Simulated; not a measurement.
# Structure of Al₂CdS₄

Al₂CdS₄ (space group I4̄, No. 82), with a = 5.524 Å and c = 10.111 Å. The picture shows the structure after relaxing cell and atoms with PBE with D3(BJ) dispersion.

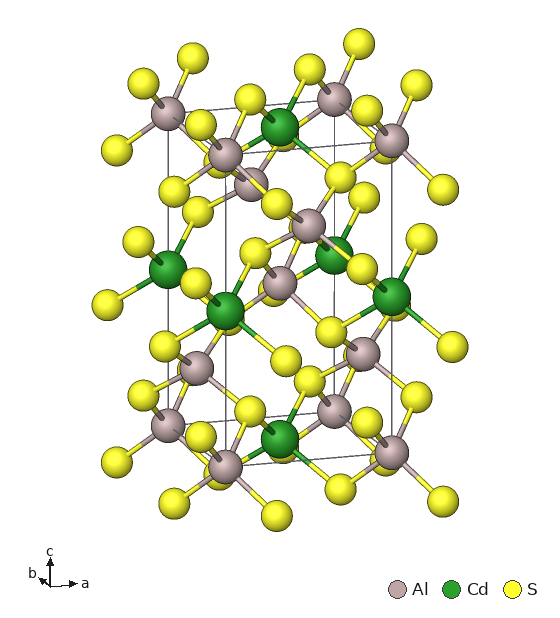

The frame is the conventional cell. Atoms beyond the cell are drawn where they complete the neighbours of those inside.

**By how many S atoms is Al surrounded, and in which shape?** Four S, at the corners of a distorted tetrahedron, 2.26 Å away.

**How many S atoms surround each Cd, and how are they arranged?** Four S, at the corners of a tetrahedron, 2.53 Å away.

**And seen from S: to which atoms is it bound?** To two Al and one Cd.

Run time: 9.5 s on 8 threads of Intel Xeon 6975P-C (Granite Rapids), shared host (cell relaxation, PBE+D3(BJ), Al2CdS4, 7 atoms, k-mesh 6×6×6, cutoff 420 eV).
